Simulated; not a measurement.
# SiC (F-43m): Bi_Si, q = −1, part 2 of 2

One charge state (−1) of a substitutional impurity in SiC (F-43m), run in a cell of 54 host atoms with 1 Si taken out and 1 Bi put in.

Plane-wave PAW DFT, r2SCAN; relaxation and single points of a defect supercell at fixed charge in a uniform background.

So far: The starting structure; Geometry, r2SCAN.

## (2) Geometry, r2SCAN (continued)

Level of this step: plane-wave PAW DFT, r2SCAN; relaxation of all atoms of a defect supercell at fixed charge in a uniform background; PAW set soft_1.

Step by step:

```
step  energy less that of the first step (eV)  largest force component (eV/Å)
   1                                   0.0000                          5.8334
   2                                  -4.5866                          1.5439
   3                                  -5.4277                          0.2079
   4                                  -5.4323                          0.1844
   5                                  -5.4374                          0.0253
   6                                  -5.4375                          0.0083
   7                                  -5.4375                          0.0022
   8                                  -5.4375                          0.0016
   9                                  -5.4375                          0.0022
```

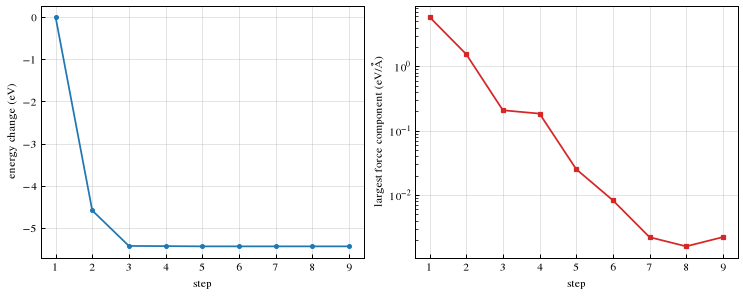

Energy and largest force along the relaxation.

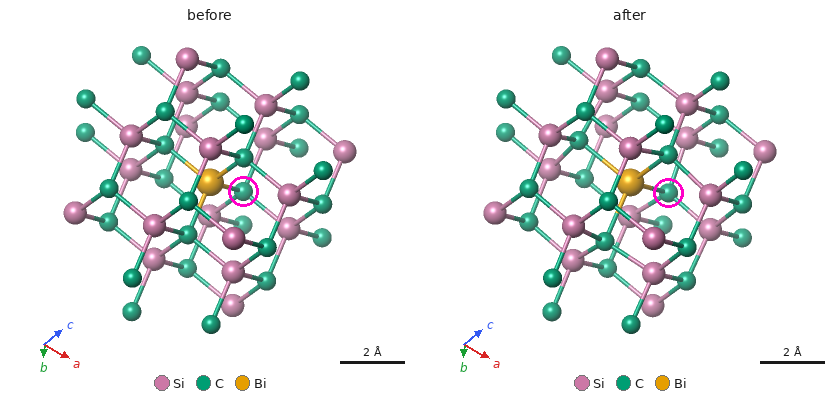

Before and after: the atoms that start within 5 Å of the centre. C36, which moves most, is ringed if it is among them.

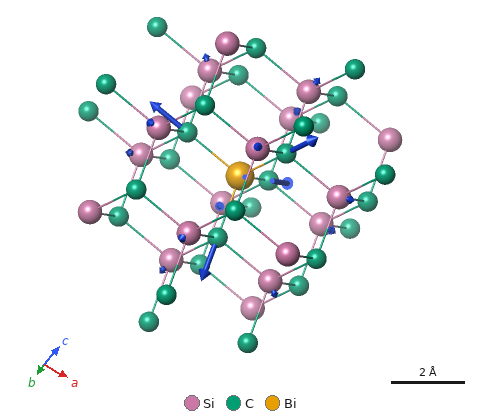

Displacements in the relaxation from the typed sites near the centre, exaggerated, the mean shift taken out; the longest in the cell stands for 0.28 Å.

The atoms that moved most (Å, from the sites as typed, ahead of the random displacement, the mean shift of all atoms taken out):

```
atom      dx      dy      dz  length
 C36   0.163   0.164   0.163   0.283
 C34  -0.144  -0.144   0.136   0.245
 C18   0.135  -0.144  -0.144   0.245
 C30  -0.143   0.135  -0.144   0.244
Si53  -0.002   0.041   0.042   0.059
Si23   0.042  -0.002   0.041   0.059
Si31   0.041   0.042  -0.002   0.058
Si17  -0.008  -0.034  -0.038   0.051
```

The largest force component ends at 0.0022 eV/Å, within the tolerance of 0.02 eV/Å. The energy fell by 5.44 eV, counted from the randomly displaced start.

Neighbours of Bi35 at the end:

```
atom  distance (Å)
 C34         2.137
 C30         2.138
 C18         2.138
 C36         2.150
Si23         3.123
Si53         3.123
Si31         3.124
Si51         3.129
 Si5         3.130
Si21         3.130
Si25         3.131
Si47         3.131
Si13         3.131
Si33         3.146
Si29         3.147
Si17         3.147
```

## (3) Levels and charges at this geometry

This run also reports how far each state near the gap is spread, and the spin density at the nuclei.

Input file qm1_M2.point/input.yaml:

```yaml
crystal:
  checkpoint: "../qm1_M2.relax.run"
  host: checkpoint
total_charge: -1
basis:
  ecutwfc: 500
  xc_grid: 2
hamiltonian:
  xc: r2scan
  pseudopotentials: { kind: paw, paw: { folder: soft_1 } }
kpoints:
  mp_grid: { grid: [2, 2, 2], shift: [0.5, 0.5, 0.5] }
magnetization:
  spin_polarized: true
  initial_magnetization: 2
  spin_locking: { lock_magnetization: hard }
scf:
  occupations: { method: fixed }
  max_iter: 100
output:
  forces: true
  eigenvalues: true
  charged_corrections:
    epsilon: 7.06
    static_epsilon: 10.43
    defect_position: [0.333333, 0.666667, 0.666667]
  eigenstates: { localisation: true }
  populations: true
  efg: {}
checkpoint:
  read: "../qm1_M2.relax.run"
  write: "../qm1_M2.point.run"
  compress: false
  write_wavefunctions: false
  write_every: 100000
```

The run is started by

```
$ dft run input.yaml --threads 4 --pin off --max-ram 7536MiB --backend cpu --events-out ev --progress --plain --runs-dir out
```

Numbers of over 12 decimals in the logs are rounded to 6 here.

The log of the run:

```text
[...]
crystal.checkpoint: the structure is that of <dir>, a `relax` run, at its step 9: its result, under r2scan at a charge of -1 e; 54 atoms read, 0 with a starting moment; crystal.structure_sha256 for this input is
Bi: output.efg is read without spin–orbit coupling, which moves field gradients at and beside such atoms by some per cent and up to a factor of two; PAW files take it under magnetization.noncollinear and magnetization.spin_orbit
[...]
Crystal: 54 atoms, lattice volume = 558.142 Å³
Basis set: ecut = 500 eV, 14163 PW (Γ), exchange–correlation on 144×144×144 points (8 copies of the dense FFT grid, shifted against one another)
Bands: 169, of which v1, the nominal top of the filled ones, is band 114 counted from 1 (113 counted from 0)
Symmetry: 1 space group operations
[...]
k-points: 4 of 8 (time reversal used)
[...]
Stability of the state it starts from, as read at its close in the collinear treatment: not read, because the mixer in use, unlike msr1, does not test its closes by its own steps (another_mixer); its run was given moments
Starting moments: Σ|m| = 2 μB on 54 of 54 sites; this step starts from the density that it was given
[...]
SCF iter   1: F=—  HF=-35820.489912 eV  |F-HF|=—  |Δ(HF+E_count)|=         —  Δρ=4.89e-7 (↑4.89e-7 ↓4.45e-7)  dr2=3.71e-9  dr2_τ=1.32e-11  dr2_m=2.40e-11  M=2.000 μB ∫|m|=2.039 μB  β_m=1.20  ethr=5.14e-12  ⟨swp⟩=3.5  Hψ=3188  notcnv=0
[...]
SCF iter   2: F=-35820.489912 eV  HF=-35820.489912 eV  |F-HF|=1.24e-9  |Δ(HF+E_count)|=  9.97e-10  Δρ=3.85e-7 (↑3.85e-7 ↓3.58e-7)  dr2=2.52e-9  dr2_τ=7.89e-12  dr2_m=6.39e-12  M=2.000 μB ∫|m|=2.039 μB  ethr=1.63e-12  ⟨swp⟩=1.5  Hψ=1824  notcnv=0
SCF 1 converged in 2 iterations: F = -35820.489912 eV  dr2 = 2.52e-9
[...]
this state was not tested for a lower state beside it, because the mixer in use, unlike msr1, does not test its closes by its own steps (another_mixer; see scf.mixing.algorithm and scf.lower_state_search)
SCF converged after 2 iterations
Magnetization: 2.0000 μB (115.0000 up, 113.0000 down)
Absolute magnetization: 2.0432 μB (∫|ρ↑−ρ↓|, with the PAW one-centre terms)
[...]
Per-site moments (μB) at R_I (Å): [(0.00743483, 0.777673), (0.0052374, 0.776887), (0.007421, 0.776887), [... 51 left out ...]
Free energy (F): -35820.489912 eV
[...]
Internal energy: -35820.489912 eV  (E = F + TS)
E sigma→0 (E₀):  -35820.489912 eV
Fermi energy:    12.533238 (↑ 12.978633, ↓ 9.744541) eV
[...]
--- Forces (eV/Å), atoms counted from 1 ---
  atom   1  Si     0.00041260    -0.00002366     0.00037167
  atom   2  C     -0.00060652    -0.00008292     0.00002884
  [... 15 atoms left out ...]
  atom  18  C     -0.00042398     0.00026168     0.00108746
  [... 6 atoms left out ...]
  atom  25  Si     0.00082807     0.00058640     0.00023271
  [... 3 atoms left out ...]
  atom  29  Si    -0.00053791     0.00019930    -0.00004951
  atom  30  C      0.00015500    -0.00038370     0.00057749
  [... 2 atoms left out ...]
  atom  33  Si    -0.00067920    -0.00028990    -0.00050473
  atom  34  C      0.00080409     0.00043692    -0.00000429
  atom  35  Bi     0.00099355     0.00062792    -0.00049280
  atom  36  C     -0.00150028    -0.00154247    -0.00034148
  [... 10 atoms left out ...]
  atom  47  Si    -0.00033153     0.00086792     0.00104819
  [... 3 atoms left out ...]
  atom  51  Si    -0.00021508     0.00072579     0.00016399
  [... 3 atoms left out ...]
  max |Σ_I F_I| component: 3.86e-3 eV/Å
--- PAW observables at the nuclei: V_zz in 10²¹ V/m², potentials from the cell's mean, atoms counted from 1 ---
  [... 34 lines on atoms farther from the defect left out ...]
  atom  18  C  V_zz =    +2.372204   η = 0.0118   by run symmetry: allowed
            electrostatic potential = -419.087581 V   contact ρ = 866.663655 e/Å³   contact ρ_s (e/Å³): all electrons +0.387630, valence +0.395826
  [... 12 lines on atoms farther from the defect left out ...]
  atom  25  Si V_zz =    -1.017480   η = 0.0606   by run symmetry: allowed
[...]
atom  29  Si V_zz =    -1.049791   η = 0.0740   by run symmetry: allowed
[...]
atom  30  C  V_zz =    +2.372096   η = 0.0114   by run symmetry: allowed
[...]
atom  33  Si V_zz =    -1.047346   η = 0.0630   by run symmetry: allowed
[...]
atom  34  C  V_zz =    +2.374854   η = 0.0116   by run symmetry: allowed
[...]
atom  35  Bi V_zz =    -0.852434   η = 0.0972   by run symmetry: allowed
[...]
atom  36  C  V_zz =    +2.174239   η = 0.0009   by run symmetry: allowed
[...]
atom  47  Si V_zz =    -1.014818   η = 0.0389   by run symmetry: allowed
[...]
atom  51  Si V_zz =    -1.014143   η = 0.0434   by run symmetry: allowed
[...]
--- Charged-cell corrections in eV (Makov–Payne, q = -1.000 e, ε = 7.060 of the electrons, 10.430 with the ions) ---
[...]
E_corr1          = +0.357746  (monopole, q²α_M/2εL)
  F Makov-Payne    = n/a  (the rows are of the electrons' constant alone; dft place-levels tells what screens the charge)
[...]
--- Band table (eV; the first three rows and the last of 8) ---
[...]
[... further k-points left out ...]
--- Löwdin populations: 54 sites ---
  site symbol       q [e]    m [muB]
     0     Si      2.9728     0.0384
     1      C      4.9855     0.0149
  [... 15 atoms left out ...]
    17      C      4.9710     0.0545
  [... 6 atoms left out ...]
    24     Si      2.9695     0.0427
  [... 3 atoms left out ...]
    28     Si      2.9673     0.0424
    29      C      4.9710     0.0543
  [... 2 atoms left out ...]
    32     Si      2.9672     0.0423
    33      C      4.9707     0.0540
    34     Bi     13.6828     0.0740
    35      C      4.9829     0.1200
  [... 10 atoms left out ...]
    46     Si      2.9683     0.0398
  [... 3 atoms left out ...]
    50     Si      2.9695     0.0427
  [... 3 atoms left out ...]
  spilling = 0.010881 (of n_electrons = 228.000000)
```

The job ended after 87 s (4 threads of Arm Neoverse N1, shared host; peak memory 2.8 GiB).

From eigenstates.tsv, first k-point; energies on the run's zero. The participation number counts the atoms that a state is spread over, of 54; bands count from 0.

```
spin  band  energy (eV)  occupation  participation  largest share on  share
down   107        9.032        1.00           36.6               C28   0.05
down   108        9.097        1.00           38.4               C36   0.05
down   109        9.252        1.00           33.8               C34   0.07
down   110        9.253        1.00           33.7               C18   0.06
down   111        9.744        1.00           37.8               C34   0.05
down   112        9.745        1.00           37.8               C42   0.05
down   113       12.634        0.00           48.6              Bi35   0.04
down   114       12.741        0.00           50.3               Si9   0.03
down   115       12.744        0.00           50.3               Si9   0.03
down   116       13.061        0.00           20.6              Bi35   0.13
down   117       13.479        0.00           50.6              Bi35   0.03
  up   109        9.219        1.00           34.8               C18   0.06
  up   110        9.219        1.00           34.7               C34   0.06
  up   111        9.711        1.00           38.6               C42   0.05
  up   112        9.712        1.00           38.6               C20   0.05
  up   113       12.389        1.00           48.8              Bi35   0.04
  up   114       12.558        1.00           50.3              Si15   0.03
  up   115       12.597        0.00           50.3              Si11   0.03
  up   116       12.863        0.00           18.8              Bi35   0.14
  up   117       13.321        0.00           50.8              Bi35   0.03
  up   118       13.346        0.00           50.2              Bi35   0.03
  up   119       13.458        0.00           32.0               C36   0.10
```

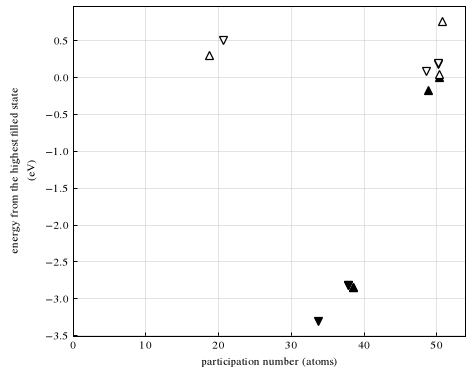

States next to the filling edge at the first k-point: energy against spread. Filled marks are occupied, open marks empty; triangles up and down are the spins.

Under r2SCAN at the first k-point of a 2×2×2 shifted mesh, the highest filled state is spin up, spread over 50 of 54 atoms, and the lowest empty one, 0.04 eV above it, is spin up, spread over 50 of 54 atoms.

Valence electrons by atom (Löwdin), nearest atoms first, with the excess over far atoms of the same element, which can also hold differences between inequivalent host sites (the log counts sites from 0):

```
atom  distance from the centre (Å)  electrons  excess
Bi35                          0.02     13.683       -
 C30                          2.12      4.971  -0.019
 C34                          2.13      4.971  -0.020
 C18                          2.13      4.971  -0.019
 C36                          2.17      4.983  -0.007
Si47                          3.12      2.968  -0.002
Si25                          3.12      2.969   0.000
Si29                          3.13      2.967  -0.003
```

The largest moments in the atoms' spheres: C36 0.07, C18 0.03, C30 0.03, C34 0.03, Bi35 0.03, Si15 0.01 μB.

Contact couplings A = (2/3) μ0 ge μB gN μN ρs / (2S h), for each element's most abundant magnetic isotope:

```
atom  isotope  distance from the centre (Å)  contact spin density (e/Å³)  A (MHz)
Bi35    209Bi                          0.02                         44.3   2399.3
 C36      13C                          2.17                        0.715     59.6
 C18      13C                          2.13                        0.388     32.3
 C30      13C                          2.12                        0.385     32.1
 C34      13C                          2.13                        0.382     31.8
 C10      13C                          5.65                        0.263     21.9
 C38      13C                          5.65                        0.243     20.3
 C48      13C                          3.60                        0.231     19.2
 C14      13C                          3.61                        0.230     19.2
 C22      13C                          3.61                        0.230     19.1
```

From the caveats of place-levels on the r2SCAN run of this state at a 2×2×2 shifted mesh, each cut to its opening words:

- charge −1 (2 μB): it parts from the run at its places by a charge that spreads by about 2.1 Å along one vector (1.3 Å or more is wide), by its potential at epsilon 7.06, taken [...]
- charge −1 (2 μB): its alignment with the host at atomic sites is doubtful: the mean over the far sites moves by +0.0951 eV from their farther parts to their nearer, more than [...]
- charge −1 (2 μB): its moments are held at its close (magnetization.spin_locking), by a field of 0.445 eV a Bohr magneton, and its energy and levels are of the state that this [...]
- charge −1 (2 μB): filled levels lie above empty ones at the fixed electron count
- charge −1 (2 μB): flagged: stability check not made

## (4) Results

* charge: −1
* total moment: 2.00 μB, locked in the input
* energy over the lowest state of this charge, uncorrected: 0.78 eV
* energy gained in the first finished relaxation of this state as set up: 5.44 eV, from the randomly displaced start
* largest displacement from the ideal sites: 0.28 Å
* neighbours of Bi35: C 2.14, C 2.14, C 2.14, C 2.15, Si 3.12, Si 3.12, Si 3.12, Si 3.13, Si 3.13, Si 3.13, Si 3.13, Si 3.13, Si 3.13, Si 3.15 Å
* move of Bi35 off its site: 0.02 Å
* highest filled state at the first k-point: spin up, spread over 50 of 54 atoms
* lowest empty state at the first k-point: 0.04 eV above it, spin up, spread over 50 of 54 atoms

**Reading.** At charge −1 the cell relaxes by 5.44 eV from its start (a figure that depends in part on that start) in its first finished relaxation; after the last one (r2SCAN) atoms stand up to 0.28 Å from the ideal sites; at the first k-point the highest filled state is spread over 50 of 54 atoms and the lowest empty one lies 0.04 eV above it. place-levels (r2SCAN) holds charge −1 at 0 μB (lowest) and 2 μB (0.79 eV over the lowest), and puts (0/−1) at 1.75 eV (with band filling) (no change of the lowest state) above the valence top, with a gap of 1.71 eV. Another run of this charge, with another spin or start, lies 0.78 eV lower under r2SCAN at a 2×2×2 shifted mesh, so this is not the ground state. The energy fell by 5.438 eV from the randomly displaced start; against the sites as typed, C36 ends farthest off, by 0.28 Å, once the mean shift is taken out. Under r2SCAN the spin or a carrier reads as spread out; as far as it is, those hyperfine couplings shrink as the cell grows and aren't those of a centre alone. Limits: r2SCAN makes the gap too small and tends to spread out bound carriers; spin–orbit coupling, which can matter with heavy atoms, is left out.

[Logs are printed without paths, hosts, clocks, repeated set-up lines and the standing remarks that a program may print on its own settings, such as how far it seeks lower states.]

[Hosts, paths, dates, database ids (printed as entryN), source tags and the programs' standing remarks are cut or masked in the printed files.]

[A defect's name tells the site on which it was built; relaxed atoms can leave that site.]

[For some hosts the program warned that the k-mesh of the response run may be too coarse for force constants and the static dielectric constant; such warnings are not shown here.]
